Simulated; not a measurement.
## Run report: BN, single-point calculation

- system: BN (P1, 8 atoms in the cell)
- method: DFT r2SCAN, scalar-relativistic, plane waves, PAW, no spin polarisation

The structure derives from a Materials Project entry. It belongs to a series of runs on one base structure; here: all atoms moved at random (sigma 0.1 A a component), cell strained at random (sigma 0.05). Figures and captions count atoms from 1; the log counts them from 0 in places.

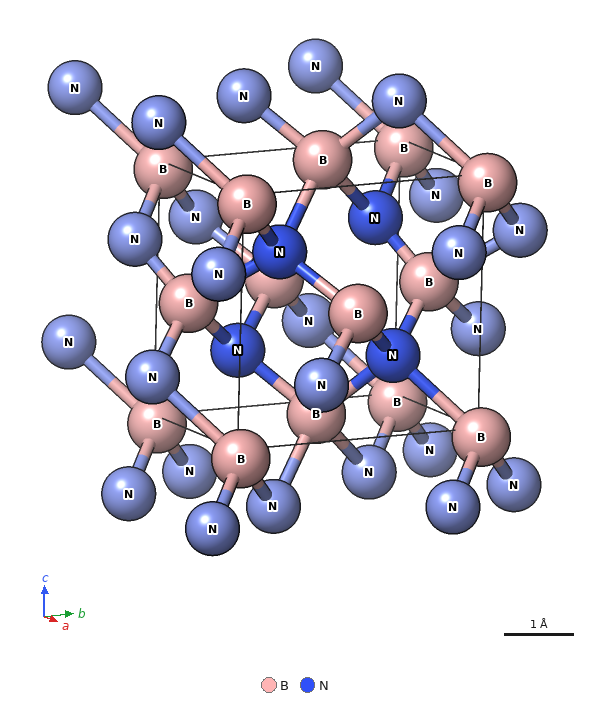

*The input geometry (ball-and-stick view of the cell of the calculation, set on other vectors, seen slightly off an axis; neighbours outside the cell are drawn fainter). An atom can appear more than once, as a periodic image.*

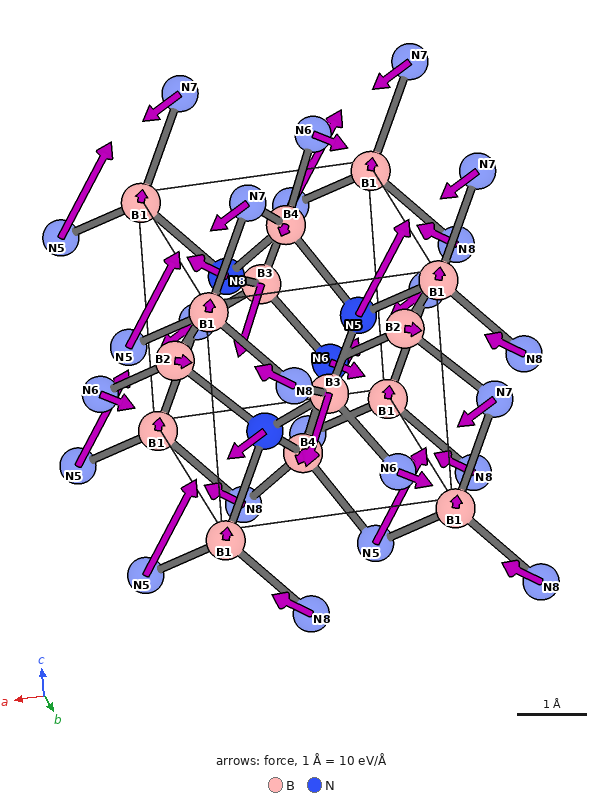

*Forces on the atoms as pink arrows (ball-and-stick view of the cell of the calculation, set on other vectors, seen at an oblique angle; neighbours outside the cell are drawn fainter; atoms are numbered from 1 in the order of the input).*

The largest act on N5 (17.03 eV/Å); B3 (12.19 eV/Å); N8 (7.60 eV/Å); N7 (7.00 eV/Å), among others. The geometry is not a stationary point of this energy.

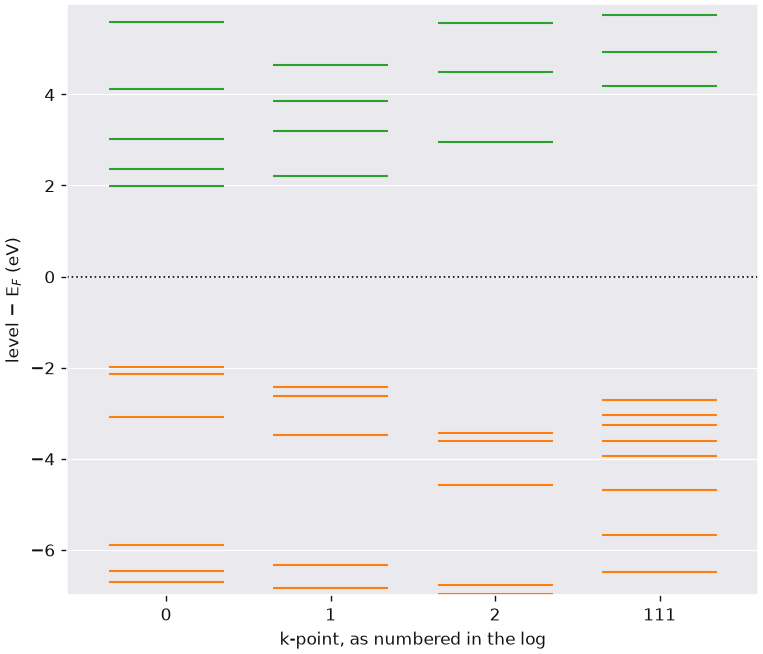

*Kohn–Sham levels near the Fermi level (dotted) at the few k-points that the log prints; levels within 0.02 eV of each other stand side by side.*

Among these points the highest filled and lowest empty levels are 3.97 eV apart; the gap on the full mesh, 3.95 eV, has an edge at a point that isn't printed.

The input and output of the run follow.

**Input file**
```yaml
crystal:
  lattice:
    - [3.8241222002, -0.0639055554, 0.12426912]
    - [0.0639055554, -3.7428182064, 0.0329527961]
    - [-0.12426912, 0.0329527961, -3.4953881571]
  atoms:
    - { symbol: B, position: [-0.0375611035, 0.0168655672, 0.007548051] }
    - { symbol: B, position: [0.4967106267, 0.4820058594, -0.0165703903] }
    - { symbol: B, position: [0.5081800776, -0.0382381578, 0.5139715743] }
    - { symbol: B, position: [0.0282254702, 0.5010719566, 0.5007605168] }
    - { symbol: "N", position: [0.7469891476, 0.8002020369, 0.7073877411] }
    - { symbol: "N", position: [0.2724346857, 0.2423476539, 0.7135254395] }
    - { symbol: "N", position: [0.2691330024, 0.7380664471, 0.2830248461] }
    - { symbol: "N", position: [0.7158880933, 0.2576786368, 0.2903522216] }
basis:
  ecutwfc: 500
kpoints:
  mp_grid: { grid: [6, 6, 6] }
hamiltonian:
  xc: r2scan
scf:
  occupations: { method: gaussian, width: 0.05 }
output:
  forces: true
  stress: true
  eigenvalues: true
```

Run as:
```bash
dft run input.yaml --threads 2 --pin off --max-ram 5120MiB --backend cpu --events-out ev --progress --plain --runs-dir out
```

**The program's output**
```
Engine: dft, x86_64-unknown-linux-gnu
Pseudopotentials: kind: paw
Pseudopotential: B, paw, valence charge 3, recommended cutoff 500 eV (meta_gga), B.paw
Pseudopotential: N, paw, valence charge 5, recommended cutoff 500 eV (meta_gga), N.paw
Functional definition: r2SCAN
  parameter k0 = 0.174
  parameter k1 = 0.065
  parameter a1 = 4.9479
  exchange = r2scan_x(k0 = k0, k1 = k1, a1 = a1)
  correlation = r2scan_c
Crystal: 8 atoms, lattice volume = 49.954 Å³
Basis set: ecut = 500 eV, 1265 PW (Γ), exchange–correlation on 120×120×108 points (64 copies of the dense FFT grid, shifted against one another)
Bands: 24, of which v1, the nominal top of the filled ones, is band 16 counted from 1 (15 counted from 0)
Symmetry: 1 space group operations
Space group: P1 (ITA 1), of the structure as read, at distance tolerance 3.7e-5 Å
k-points: 112 of 216 (time reversal used)
Non-local potential: B, projectors of the file, l = 0: 2, l = 1: 2, l = 2: 1
Non-local potential: N, projectors of the file, l = 0: 2, l = 1: 2, l = 2: 1
PAW form: soft (Blöchl's): semilocal exchange-correlation on the pseudo side does not see the compensation charge
PAW frozen core: B, regenerated for the run's functional (the file was generated under x = pbe(κ = 0.804, μ = 0.2195149727645171), c = pbe(β = 0.06672455060314922))
PAW frozen core: N, regenerated for the run's functional (the file was generated under x = pbe(κ = 0.804, μ = 0.2195149727645171), c = pbe(β = 0.06672455060314922))
PAW one-centre angular grid: B, 302 points (default); XC on 160 Gauss nodes
PAW one-centre angular grid: N, 302 points (default); XC on 160 Gauss nodes
Initial density: superposition of atomic densities (neutral atoms: chi_scale 0, normalization atom), corrected by the library's trained network
Initial wavefunctions: pseudopotential atomic-orbital guess
Functional: x = r2scan, c = r2scan; τ floored in thin density (d = 2e-4 eV/Å³)
SCF iter   1: F=—  HF=-2170.544960 eV  |F-HF|=—  |Δ(HF+E_count)|=         —  Δρ=1.31e-2  dr2=6.68e-2  dr2_τ=1.29e0  ethr=1.77e-3  ⟨swp⟩=6.3  Hψ=13868  notcnv=0  defer=35
preconditioner: auto → Resta (q_TF=auto, 2.533 Å⁻¹)  ε∞=4.0  [insulator: Δε(μ)=3.952 eV  Ē_g=17.174 eV  σ=0.050 eV  W_gap=1.00  n_scr=18 (ndim 8)  ℏωp=29.7 eV  f_vac=0.000  D(μ)=0.00/eV (n_scr^D=0)  ε∞_Penn≈4.0]
SCF iter   2: F=—  HF=-2170.863822 eV  |F-HF|=—  |Δ(HF+E_count)|=   3.19e-1  Δρ=8.12e-3  dr2=1.92e-2  dr2_τ=7.94e-4  ethr=2.09e-4  ⟨swp⟩=2.7  Hψ=6116  notcnv=0  defer=316
SCF iter   3: F=—  HF=-2170.863641 eV  |F-HF|=—  |Δ(HF+E_count)|=   1.81e-4  Δρ=1.09e-3  dr2=3.80e-4  dr2_τ=1.34e-4  ethr=5.99e-5  ⟨swp⟩=2.3  Hψ=4328  notcnv=0  defer=204
automatic band count: iteration 3 solves 23 bands in place of 24: the levels show a gap, and the empty bands left out lie too high to hold charge; the band table lists the bands solved (type scf.n_extra_bands for more)
SCF iter   4: F=—  HF=-2170.863692 eV  |F-HF|=—  |Δ(HF+E_count)|=   5.17e-5  Δρ=4.57e-4  dr2=8.11e-5  dr2_τ=1.10e-5  ethr=1.19e-6  ⟨swp⟩=2.0  Hψ=3905  notcnv=0  defer=204
SCF iter   5: F=—  HF=-2170.863694 eV  |F-HF|=—  |Δ(HF+E_count)|=   2.21e-6  Δρ=1.25e-4  dr2=5.36e-6  dr2_τ=5.58e-7  ethr=2.53e-7  ⟨swp⟩=2.2  Hψ=3912  notcnv=0  defer=204
SCF iter   6: F=—  HF=-2170.863696 eV  |F-HF|=—  |Δ(HF+E_count)|=   2.03e-6  Δρ=2.93e-5  dr2=3.24e-7  dr2_τ=4.70e-8  ethr=1.67e-8  ⟨swp⟩=2.0  Hψ=4135  notcnv=0  defer=204
SCF iter   7: F=-2170.863697 eV  HF=-2170.863697 eV  |F-HF|=3.78e-9  |Δ(HF+E_count)|=   4.72e-8  Δρ=4.87e-6  dr2=1.02e-8  dr2_τ=1.15e-9  ethr=3.13e-10  ⟨swp⟩=8.6  Hψ=11295  notcnv=0
SCF 1 converged in 7 iterations: F = -2170.863697 eV  dr2 = 1.02e-8
  greatest PAW one-centre occupation: 0.818 electrons in one spin orbital (limit 2), on the N atom at site 4 (counted from 0), in its partial waves of l = 0
SCF converged after 7 iterations
Free energy (F): -2170.863697 eV
Harris-Foulkes:  -2170.863697 eV  (|F-HF|=3.78e-9)
Internal energy: -2170.863697 eV  (E = F + TS)
E sigma→0 (E₀):  -2170.863697 eV
Fermi energy:    12.419818 eV
--- Per-component energies (eV) ---
  E_band       = 67.773468
  E_kinetic    = 737.437156
  E_local      = -772.776889  (includes V_loc(G=0)·N_el)
  E_nonlocal   = 226.180777
  E_hartree    = 224.535379
  E_xc         = -366.779908
  E_vxc        = -507.900729  (∫ρ·V_xc dr)
  E_paw        = -837.693545  (= ΣΔE_a)
  E_vpaw       = -92.295087  (= ΣTr[D̂ρ^β])
  E_aug_tail   = 0.000072  (compensation charges beyond the density's cutoff)
  E_vtau       = 28.058349  (kinetic-family band-sum trace: ∫τ·v_τ [+ j·A + Jᵃ·Aᵃ] dr)
  E_ewald      = -1381.574711
  E_core_change = -0.192027  (= ΣΔE_core)
  E_smearing   = -0.000000  (= −TS)
  E_closure    = 0.000000  (closes the sum)
  Σ components = -2170.863697   (vs F -2170.863697, Δ=0.00e0)
--- Forces (eV/Å), atoms counted from 1 ---
  atom   1  B      1.92000287     0.64468805    -0.55827107
  atom   2  B     -0.55676387    -0.49855181    -2.58902021
  atom   3  B     -7.27343685    -7.70556041     6.02892286
  atom   4  B     -1.89735920     0.11061239     0.80439623
  atom   5  N      9.48502309     9.19601715   -10.73930903
  atom   6  N     -2.54406930    -1.42748710    -4.93959749
  atom   7  N     -3.70410244     0.13773316     5.93241437
  atom   8  N      4.57066893    -0.45740119     6.06045935
  max |Σ_I F_I| component: 5.02e-5 eV/Å
--- Stress (GPa, compression-positive) ---
       -5.942135      19.224588     -35.185575
       19.224535      -1.609317      -9.131059
      -35.185601      -9.131059      23.230286
  P = ⅓ Tr σ = 5.2263 GPa (52.263 kbar)
--- Band table (eV; the first three rows and the last of 112) ---
  k-point 0: bands = ["-10.8041", "-6.1692", "-5.3048", "-4.6696", "0.2515", "1.1855", "1.8559", "4.2168", "4.5919", "5.1063", "5.7049", "5.9580", "6.5320", "9.3277", "10.2833", "10.4256", "14.3966", "14.7753", "15.4352", "16.5380", "18.0010", "18.9089", "19.5770"]
  k-point 1: bands = ["-10.5795", "-6.1514", "-5.4001", "-5.1350", "0.4287", "1.3610", "2.5893", "4.1581", "4.6629", "4.8048", "5.3039", "5.5726", "6.0878", "8.9389", "9.7983", "9.9958", "14.6249", "15.6197", "16.2687", "17.0622", "18.5512", "19.1602", "20.0021"]
  k-point 2: bands = ["-9.9591", "-6.8935", "-5.8088", "-5.0210", "0.8681", "1.9376", "3.4387", "3.7305", "4.2528", "4.4565", "4.9933", "5.4557", "5.6539", "7.8375", "8.8172", "8.9833", "15.3769", "16.9106", "17.9885", "18.4342", "19.3110", "19.9424", "21.3668"]
  k-point 111: bands = ["-7.7084", "-6.7489", "-6.5999", "-6.1079", "-0.6018", "-0.4585", "-0.2160", "0.0635", "5.9303", "6.7551", "7.7268", "8.4823", "8.8098", "9.1665", "9.3879", "9.7168", "16.6115", "17.3386", "18.1655", "18.7644", "19.5488", "20.0359", "21.0289"]
```

**Summary**

| quantity | value |
| --- | --- |
| outcome | converged |
| space group (tolerance 0.01 Å) | P1 (1) |
| electrons treated | 32 |
| free energy | −2170.8637 eV |
| Fermi energy | 12.420 eV |
| gap on the k-point mesh | 3.95 eV |
| pressure | 5.23 GPa |
| largest force (length of the vector) | 17.025 eV/Å |
| hardware | 2 threads of Oxide Virtual Turin-like (Zen 5), 32 GiB of memory available, shared host |
| wall time | 13 s (CPU time 25 s) |
| peak memory | 0.51 GiB |
